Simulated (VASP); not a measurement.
Single-point calculation, with input and output: Ti (part 1 of 2)

System: Ti (slab, 6 atoms in the cell).
Method: Kohn-Sham DFT of a periodic cell, PBE, VASP PAW PBE potentials, recommended, no spin polarisation (VASP 6.6.1).

The structure derives from an entry of the Crystallography Open Database. It belongs to a series of runs on one base structure; here: scf = ALGO=Normal IMIX=4 AMIX=0.6 BMIX=1.0 MAXMIX=-45 NELMDL=-5 EDIFF=1e-06 NELM=80 empty=6; the (0 0 1) slab of Ti, cut from the database cell, not relaxed.

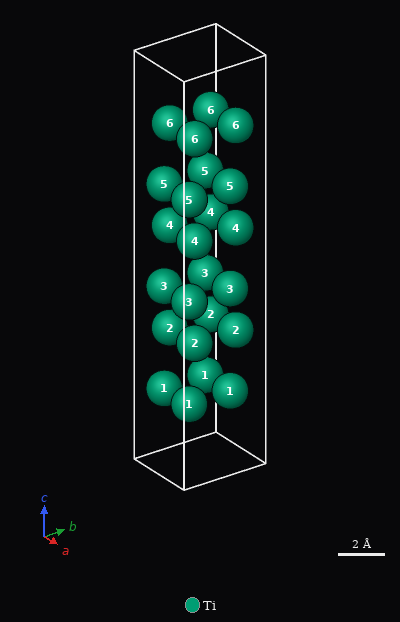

Figure 1. The structure (spheres-only view of the 2 × 2 repeat of the cell, with the vacuum cut short, seen slightly off an axis; atoms are numbered from 1 in the order of the input).

## INCAR
```
SYSTEM = Ti
  PREC = Accurate
  ENCUT = 520
  EDIFF = 1E-6
  ISMEAR = 0
  SIGMA = 0.05
  LREAL = .False.
  LASPH = .True.
  NELM = 80
  ALGO = Normal
  ISIF = 2
  LWAVE = .False.
  LCHARG = .False.
  LDIPOL = .True.
  IDIPOL = 3
  DIPOL = 0.5 0.5 0.500
  GGA = PE
  IMIX = 4
  AMIX = 0.6
  BMIX = 1.0
  MAXMIX = -45
  NELMDL = -5
  NBANDS = 42
```

## KPOINTS
```
regular mesh
0
Gamma
  6 6 1
  0 0 0
```

## POSCAR
```
Ti
1.0
    2.9499978604      0.0000000000      0.0000000000
   -1.4749989302      2.5547730882      0.0000000000
    0.0000000000      0.0000000000     26.7150000000
Ti
6
Direct
    0.6666666667      0.3333333334      0.2807411567
    0.3333333333      0.6666666666      0.3684446940
    0.6666666667      0.3333333334      0.4561482313
    0.3333333333      0.6666666666      0.5438517687
    0.6666666667      0.3333333334      0.6315553060
    0.3333333333      0.6666666666      0.7192588433
```

Hardware: 1 thread of Intel Xeon (Sapphire Rapids), 64 GiB of memory available, shared host.

Run as:
```bash
cat potpaw_PBE.64/Ti_sv/POTCAR > POTCAR
mpirun -np 1 vasp_std > vasp.out
```

## OSZICAR
```
N       E                     dE             d eps       ncg     rms          rms(c)
DAV:   1     0.938957905294E+03    0.93896E+03   -0.39904E+04   644   0.188E+03
DAV:   2     0.812298323512E+02   -0.85773E+03   -0.84980E+03   596   0.582E+02
DAV:   3    -0.284383975639E+02   -0.10967E+03   -0.10762E+03   938   0.179E+02
DAV:   4    -0.508102034329E+02   -0.22372E+02   -0.22151E+02   848   0.658E+01
DAV:   5    -0.532762740755E+02   -0.24661E+01   -0.24605E+01   944   0.194E+01    0.205E+01
DAV:   6    -0.141051453109E+03   -0.87775E+02   -0.84825E+02   936   0.108E+02    0.628E+01
DAV:   7    -0.355119880162E+02    0.10554E+03   -0.64570E+02   872   0.761E+01    0.151E+01
DAV:   8    -0.523267689537E+02   -0.16815E+02   -0.25218E+02   864   0.543E+01    0.202E+01
DAV:   9    -0.456454426602E+02    0.66813E+01   -0.67641E+01   864   0.283E+01    0.650E+00
DAV:  10    -0.456786755546E+02   -0.33233E-01   -0.97270E+00   856   0.102E+01    0.611E+00
DAV:  11    -0.451215746541E+02    0.55710E+00   -0.27664E+00   848   0.598E+00    0.333E+00
DAV:  12    -0.450490337376E+02    0.72541E-01   -0.33839E-01   824   0.423E+00    0.214E+00
DAV:  13    -0.450038882493E+02    0.45145E-01   -0.76316E-01   824   0.551E+00    0.919E-01
DAV:  14    -0.449994955546E+02    0.43927E-02   -0.73975E-02   832   0.167E+00    0.680E-01
DAV:  15    -0.449956690047E+02    0.38265E-02   -0.39620E-02   808   0.115E+00    0.502E-01
DAV:  16    -0.449937773138E+02    0.18917E-02   -0.39520E-02   846   0.138E+00    0.305E-01
DAV:  17    -0.449924102592E+02    0.13671E-02   -0.17615E-02   848   0.116E+00    0.151E-01
DAV:  18    -0.449921976883E+02    0.21257E-03   -0.17847E-03   792   0.273E-01    0.928E-02
DAV:  19    -0.449921214526E+02    0.76236E-04   -0.23723E-03   840   0.341E-01    0.618E-02
DAV:  20    -0.449922838419E+02   -0.16239E-03   -0.55440E-04   824   0.132E-01    0.737E-02
DAV:  21    -0.449923567577E+02   -0.72916E-04   -0.75544E-04   816   0.233E-01    0.240E-02
DAV:  22    -0.449925137790E+02   -0.15702E-03   -0.11932E-04   760   0.755E-02    0.152E-02
DAV:  23    -0.449926543363E+02   -0.14056E-03   -0.27971E-05   728   0.312E-02    0.112E-02
DAV:  24    -0.449927194399E+02   -0.65104E-04   -0.14514E-05   640   0.227E-02    0.552E-03
DAV:  25    -0.449927409547E+02   -0.21515E-04   -0.60655E-06   552   0.106E-02    0.516E-03
DAV:  26    -0.449927471081E+02   -0.61534E-05   -0.40238E-06   510   0.119E-02    0.269E-03
DAV:  27    -0.449927483017E+02   -0.11936E-05   -0.75384E-07   456   0.694E-03    0.867E-04
DAV:  28    -0.449927485048E+02   -0.20309E-06   -0.21364E-07   388   0.263E-03
   1 F= -.44992749E+02 E0= -.44983599E+02  d E =-.182986E-01
```

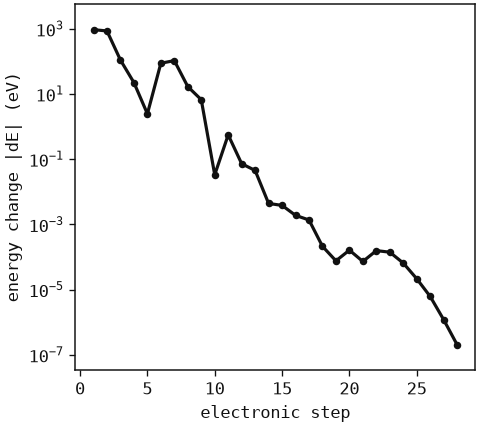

Figure 2. Convergence of the self-consistent field: energy change |dE| against the electronic step. It takes 28 electronic steps. The density is held fixed in the first few steps, and dE rises again when its update begins.

## Parts of OUTCAR
```
SYSTEM = Ti
   PREC = Accurate
   ENCUT = 520
   EDIFF = 1E-6
   ISMEAR = 0
   LREAL = .False.
   LASPH = .True.
   NELM = 80
   ISIF = 2
   GGA = PE
   IMIX = 4
   AMIX = 0.6
   NELMDL = -5

 Found      7 irreducible k-points:

 Following reciprocal coordinates:
            Coordinates               Weight
  0.000000  0.000000  0.000000      1.000000
  0.166667 -0.000000  0.000000      6.000000
  0.333333 -0.000000  0.000000      6.000000
  0.500000  0.000000  0.000000      3.000000
  0.166667  0.166667  0.000000      6.000000
  0.333333  0.166667  0.000000     12.000000
   k-points           NKPTS =      7   k-points in BZ     NKDIM =      7   number of bands    NBANDS=     42
   number of dos      NEDOS =    301   number of ions     NIONS =      6
   total plane-waves  NPLWV = 115200
   dimension x,y,z NGX =    24 NGY =   24 NGZ =  200
   dimension x,y,z NGXF=    48 NGYF=   48 NGZF=  400
   ions per type =               6
   NGX,Y,Z   is equivalent  to a cutoff of  13.53, 13.53, 12.45 a.u.
   NGXF,Y,Z  is equivalent  to a cutoff of  27.05, 27.05, 24.89 a.u.
 SYSTEM =  Ti
   PREC   = accura    normal or accurate (medium, high low for compatibility)
   ISTART =      0    job   : 0-new  1-cont  2-samecut
   ICHARG =      2    charge: 1-file 2-atom 10-const
   ISPIN  =      1    spin polarized calculation?
   LNONCOLLINEAR =      F non collinear calculations
   LSORBIT =      F    spin-orbit coupling
   LASPH  =      T    aspherical Exc in radial PAW
   ENCUT  =  520.0 eV  38.22 Ry    6.18 a.u.   5.49  5.49 49.67*2*pi/ulx,y,z
   NELM   =     80;   NELMIN=  2; NELMDL= -5     # of ELM steps
   EDIFF  = 0.1E-05   stopping-criterion for ELM
   LREAL  =      F    real-space projection
   EDIFFG = 0.1E-04   stopping-criterion for IOM
   NSW    =      0    number of steps for IOM
   IBRION =     -1    ionic relax: 0-MD 1-quasi-New 2-CG
   NFREE  =      0    steps in history (QN), initial steepest desc. (CG)
   ISIF   =      2    stress and relaxation
   ISYM   =      2    0-nonsym 1-usesym 2-fastsym
   POTIM  = 0.5000    time-step for ionic-motion
   TEBEG  =    0.0;   TEEND  =   0.0 temperature during run
   PSTRESS=    0.0 pullay stress
   NELECT =      72.0000    total number of electrons
   NUPDOWN=      -1.0000    fix difference up-down
   EMIN   =  10.00;   EMAX   =-10.00  energy-range for DOS
   EFERMI =   0.00;   METHOD = LEGACY
   ISMEAR =     0;   SIGMA  =   0.05  broadening in eV -4-tet -1-fermi 0-gaus
   EFERMI_NEDOS =   21; number of points for ismear=-14 and -15
   IALGO  =     38    algorithm
   IMIX   =      4    mixing-type and parameters
     AMIX     =   0.60;   BMIX     =  1.00
     AMIX_MAG =   2.40;   BMIX_MAG =  1.00
  volume/ion in A,a.u.               =      33.56       226.45
  Fermi-wavevector in a.u.,A,eV,Ry     =   1.162008  2.195877 18.371450  1.350263
  Thomas-Fermi vector in A             =   2.298574
   LORBIT       =      0    0 simple, 1 ext, 2 COOP (PROOUT), +10 PAW based schemes
   GGA     = PE    functional components
   LHFCALC =     F    Hartree Fock is set to
   AEXX    =    0.0000 exact exchange contribution
   IVDW    =     0    specifies the selected vdW correction
   LEPSILON=     F    determine dielectric tensor
   LRPA    =     F    only Hartree local field effects (RPA)
 non-spin polarized calculation
 Gauss-broadening in eV      SIGMA  =   0.05
  energy-cutoff  :      520.00
  volume of cell :      201.34
 maximum number of plane-waves:      5535
 NGX is ok and might be reduce to    24
   NGX = 11   NGY = 11   NGZ = 99

 number of electron      72.0000002 magnetization

 dipolmoment           0.000000      0.000000      0.000000 electrons x Angstroem

 Free energy of the ion-electron system (eV)
  ---------------------------------------------------
  ext. energy  EPLUGINS =         0.00000000
  ---------------------------------------------------
  free energy    TOTEN  =       -44.99274850 eV

  energy without entropy =      -44.97444989  energy(sigma->0) =      -44.98359920

 E-fermi :   2.3073     XC(G=0):  -6.7914     alpha+bet : -8.3713

 val. band max:        2.2626829948   @ k =   0.3333   0.1667   0.0000
 cond. band min:       2.3152983909   @ k =   0.3333  -0.0000   0.0000
 fundamental gap:      0.0526153961
 Fermi energy:         2.3073132484

 k-point     1 :       0.0000    0.0000    0.0000
  band No.  band energies     occupation
      1     -54.6915      2.00000
      2     -54.6914      2.00000
      3     -54.5740      2.00000
      4     -54.5226      2.00000
      5     -54.4679      2.00000
      6     -54.4560      2.00000
      7     -31.1332      2.00000
      8     -31.0838      2.00000
      9     -30.9956      2.00000
     10     -30.8053      2.00000
     11     -30.6607      2.00000
     12     -30.6607      2.00000
     13     -30.6607      2.00000
     14     -30.6607      2.00000
     15     -30.6040      2.00000
     16     -30.5338      2.00000
     17     -30.5338      2.00000
     18     -30.5092      2.00000
     19     -30.4977      2.00000
     20     -30.4977      2.00000
     21     -30.4613      2.00000
     22     -30.4613      2.00000
     23     -30.4502      2.00000
     24     -30.4502      2.00000
     25      -3.6739      2.00000
     26      -3.1328      2.00000
     27      -2.3924      2.00000
     28      -1.5335      2.00000
     29      -0.7974      2.00000
     30      -0.4212      2.00000
     31       2.2034      1.99671
     32       2.2277      1.97564
     33       2.4848      0.00000
     34       2.5887      0.00000
     35       2.8553      0.00000
     36       2.9116      0.00000
     37       2.9497      0.00000
     38       2.9499      0.00000
     39       2.9644      0.00000
     40       2.9647      0.00000
     41       3.0532      0.00000
     42       3.0758      0.00000

 k-point     2 :       0.1667   -0.0000    0.0000
  band No.  band energies     occupation
      1     -54.6737      2.00000
      2     -54.6737      2.00000
      3     -54.5519      2.00000
      4     -54.5054      2.00000
      5     -54.4537      2.00000
      6     -54.4444      2.00000
      7     -31.0870      2.00000
      8     -31.0549      2.00000
      9     -30.9850      2.00000
     10     -30.8361      2.00000
     11     -30.7810      2.00000
     12     -30.7619      2.00000
     13     -30.6878      2.00000
     14     -30.6877      2.00000
     15     -30.6577      2.00000
     16     -30.6304      2.00000
     17     -30.5699      2.00000
     18     -30.5671      2.00000
     19     -30.5613      2.00000
     20     -30.5314      2.00000
     21     -30.5249      2.00000
     22     -30.5103      2.00000
     23     -30.4832      2.00000
     24     -30.4679      2.00000
     25      -2.9401      2.00000
     26      -2.4272      2.00000
     27      -1.7231      2.00000
     28      -0.8919      2.00000
     29      -0.1726      2.00000
     30       0.1589      2.00000
     31       1.7633      2.00000
     32       1.8568      2.00000
     33       2.0943      2.00000
     34       2.1635      1.99995
     35       2.3163      0.79938
     36       2.4482      0.00007
     37       2.4783      0.00000
     38       2.6418      0.00000
     39       2.8741      0.00000
     40       2.9417      0.00000
     41       3.2050      0.00000
     42       3.2213      0.00000
```

Cost: the PBE single point behind this (6 atoms in its input) took 94 s on one MPI rank of Intel Xeon Platinum 8488C (Sapphire Rapids). The machine was shared with other jobs.
